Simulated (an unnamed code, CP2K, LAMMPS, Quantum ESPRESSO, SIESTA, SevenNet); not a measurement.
# Amorphous TiO2 at 3.19 g/cm³ (84 atoms): one relaxed cell, several methods

Aim: relax amorphous TiO2 at 3.19 g/cm³ (84 atoms), then compare forces, pressure and levels from several programs at that geometry.

All numbers are calculated, not measured.

### 1. Set-up

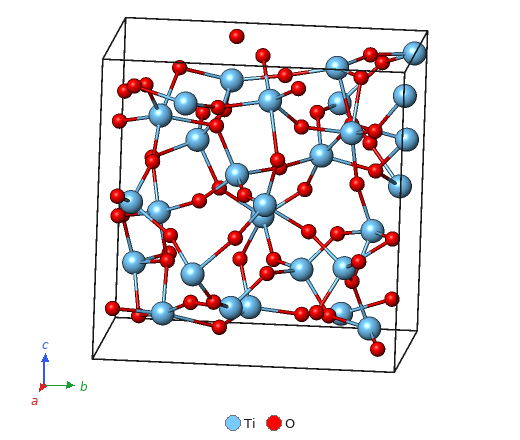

The cell (titanium blue, oxygen red). Bonds to atoms that aren't drawn are left out.

The cell holds 84 atoms (28 Ti and 56 O), with edges of 10.51, 10.51 and 10.51 Å. Recipe: 84 atoms (28 Ti, 56 O) placed at random at 3.19 g/cm³, melted at 5000 K for 10 ps at fixed volume with the Morse and Coulomb pair potential with partial charges (Pedone, Malavasi, Menziani, Cormack and Segre, J. Phys. Chem. B 110, 11780 (2006)). Quenched from 5000 K to 300 K at 50 K/ps and fixed volume, held 5 ps, then minimised at fixed cell. Then the atoms were relaxed with SevenNet 0 in the fixed cell. Then the atoms were relaxed with CP2K double zeta, PBE.

### 2. The relaxation

CP2K double zeta (DZVP-MOLOPT-SR, GTH-PBE potentials, 640 Ry; k-points Γ) took 9 geometry steps and reached its thresholds. It started from the geometry that SevenNet 0 had relaxed.

```tsv
	before	after
energy (meV/atom)	0	-1.4
Ti-O bonds under 2.64 Å	136 at 1.929 Å	136 at 1.930 Å
```

Atoms moved by 0.02 Å r.m.s. and 0.05 Å at most, with the common shift taken off.

### 3. Structure of the relaxed cell

Density 3.19 g/cm³, 13.84 Å³ an atom.

Pair distribution functions g(r), in bins of 0.2 Å:

```tsv
r (Å)	total	O-O	O-Ti	Ti-Ti
1.70	0.67	0.00	1.50	0.00
1.90	3.25	0.00	7.30	0.00
2.10	0.68	0.00	1.53	0.00
2.30	0.23	0.00	0.52	0.00
2.50	0.32	0.66	0.05	0.00
2.70	1.00	2.17	0.08	0.00
2.90	1.43	3.11	0.07	0.14
3.10	1.00	1.74	0.24	1.09
3.30	0.87	1.00	0.51	1.81
3.50	0.97	0.84	0.50	3.37
3.70	0.98	0.65	1.14	1.66
3.90	1.05	0.73	1.40	0.94
4.10	0.88	0.58	1.26	0.55
4.30	1.28	0.68	2.08	0.51
4.50	1.21	0.65	1.79	1.04
4.70	0.90	0.72	1.06	1.00
4.90	0.99	1.02	0.91	1.19
5.10	0.95	1.25	0.67	0.90
```

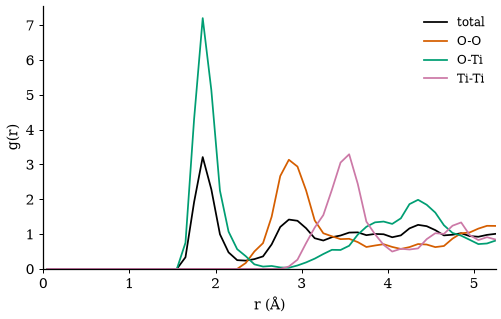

Pair distribution functions, lightly smoothed.

Bonds by pair of elements; cutoffs follow the first minimum of g(r), held within bounds set by covalent radii, and pairs that aren't listed don't count as bonded:

```tsv
pair A-B	cutoff (Å)	bonds	mean length (Å)	spread (Å)	shortest (Å)	B about A	A about B
O-Ti	2.64	136	1.93	0.151	1.74	2.43	4.86
```

How many atoms have how many bonded neighbours:

```tsv
element	mean	2	3	4	5	6
O	2.43	34	20	2	0	0
Ti	4.86	0	0	7	18	3
```

Bond angles (no mean is given where the spread exceeds 20°):

```tsv
angle	count	mean (°)	spread (°)
O-Ti-O	267	-	-
Ti-O-Ti	106	-	-
```

Bond length by coordination (bonds to H left out):

```tsv
element	coordination	atoms	mean bond length (Å)
O	2	34	1.83
O	3	20	2.02
O	4	2	2.12
Ti	4	7	1.84
Ti	5	18	1.94
Ti	6	3	2.03
```

Rings of the network by King's shortest-path rule, up to 12 atoms, one path for each pair of neighbours; H, halogens, alkali and alkaline-earth atoms are left out, and the last column divides by all other atoms, bonded or not:

```tsv
ring size (atoms)	rings	per network atom
4	16	0.19
6	18	0.214
8	39	0.464
10	54	0.643
12	20	0.238
```

For some of the pairs, g(r) has its first main peak near 2.9 Å (O-O), 1.9 Å (O-Ti) and 3.5 Å (Ti-Ti). With the cutoffs above, 61 % of O atoms have 2 and 64 % of Ti atoms have 5 bonded neighbours. Bonds at O atoms with 2 neighbours average 1.83 Å, against 2.02 Å at those with 3. Rings of 10 atoms are the most common (37 % of those counted); sizes run from 4 to 12, where the search stops.

### 4. The plane-wave reference

Quantum ESPRESSO 7.5: Kohn-Sham DFT, PBE, SSSP efficiency 1.3.0 pseudopotentials, plane waves. Its input for the relaxed cell:

```
&control
  calculation = 'scf'
  pseudo_dir = './pseudo'
  outdir = './tmp'
  disk_io = 'none'
  tprnfor = .true.
  tstress = .true.
/
&system
  ibrav = 0
  nat = 84
  ntyp = 2
  ecutwfc = 60
  ecutrho = 480
  nosym = .true.
  occupations = 'smearing'
  smearing = 'fd'
  degauss = 0.003675
/
&electrons
  conv_thr = 4.2e-07
  electron_maxstep = 100
  mixing_beta = 0.4
  mixing_mode = 'plain'
  diagonalization = 'david'
/
ATOMIC_SPECIES
Ti 47.867 Ti.upf
O 15.999 O.upf
CELL_PARAMETERS angstrom
10.51390 0.00000 0.00000
0.00000 10.51390 0.00000
0.00000 0.00000 10.51390
ATOMIC_POSITIONS crystal
Ti 0.15350 0.97042 0.94507
Ti 0.81516 0.09685 0.50206
Ti 0.42090 0.18608 0.08014
[... 79 atom lines left out ...]
O 0.90600 0.64392 0.91758
O 0.45037 0.73757 0.10098
K_POINTS gamma
```

Wall time 2.2 min (8 MPI ranks of Arm Neoverse V2, shared host); peak memory 4.4 GiB.

### 5. All levels at this geometry

CPU times are from a shared host and are rough.

| level | basis or training data | k-points | own r.m.s. force (meV/Å) | difference from the reference (meV/Å) | pressure (GPa) | Kohn-Sham gap (eV) | CPU time | memory (GiB) |
| --- | --- | --- | --- | --- | --- | --- | --- | --- |
| QE, PBE | plane waves, SSSP efficiency, 60/480 Ry | Γ | 42 | - | -2.02 | 2.96 | 18 min | 4.4 |
| SIESTA DZP, PBE | DZP orbitals, shift 0.01 Ry, mesh 400 Ry | Γ | 57 | 65 | -2.10 | 2.77 | - | - |
| SevenNet 0 | trained on PBE(+U) plane-wave data | - | 99 | 97 | -0.52 | - | - | - |

The gap is the spacing of the highest filled and lowest empty Kohn-Sham level on the mesh; a dash marks partly filled levels, a spacing under 0.15 eV or a method without such levels.

### 6. What came out

Relaxation in the fixed cell lowers the energy by 1 meV/atom at its own level and moves atoms by up to 0.05 Å. The reference finds an r.m.s. force of 42 meV/Å there and a pressure of -2.02 GPa, at a geometry that CP2K double zeta made. Forces differ from the reference's by 65 meV/Å (SIESTA DZP, PBE) and 97 meV/Å (SevenNet 0).

CP2K double zeta is at its own minimum here, so the reference's force is itself a measure of how the two differ. Pressures lie +1.5 GPa (SevenNet 0) and -0.1 GPa (SIESTA DZP, PBE) from the reference's. The highest filled and lowest empty levels lie 2.96 eV apart in the reference, against 2.77 eV in SIESTA DZP, PBE. With the cutoffs above, 61 % of O atoms have 2 and 64 % of Ti atoms have 5 bonded neighbours. Rings of 10 atoms are the most common (37 % of those counted); sizes run from 4 to 12, where the search stops.

Caveats: The density was set by the recipe and held. One sample of a disordered cell; defect or tail levels can set the gap. Gaps are read on the mesh, which holds the band edges only if they fold onto it, and semilocal functionals tend to put them under measured ones. The quench rate of 50 K/ps is many orders above laboratory rates, so the cell is likely richer in defects and strain than a real sample. The reference samples only Γ, in a cell whose shortest periodic width is 11 Å. The plane-wave runs aren't exact: their cutoffs and mesh weren't converged further here. SIESTA's automatically made basis is far from complete, and its potentials were converted by us (checked for H, C, O, Si, Ge and Ca alone). Where levels are smeared, the DFT runs use Fermi–Dirac occupations at 580 K (0.05 eV), and energies are free energies.

[Logs are printed without paths, hosts, clocks, repeated set-up lines and the standing remarks that a program may print on its own settings, such as how far it seeks lower states.]

[Hosts, paths, dates, database ids (printed as entryN), source tags and the programs' standing remarks are cut or masked in the printed files.]
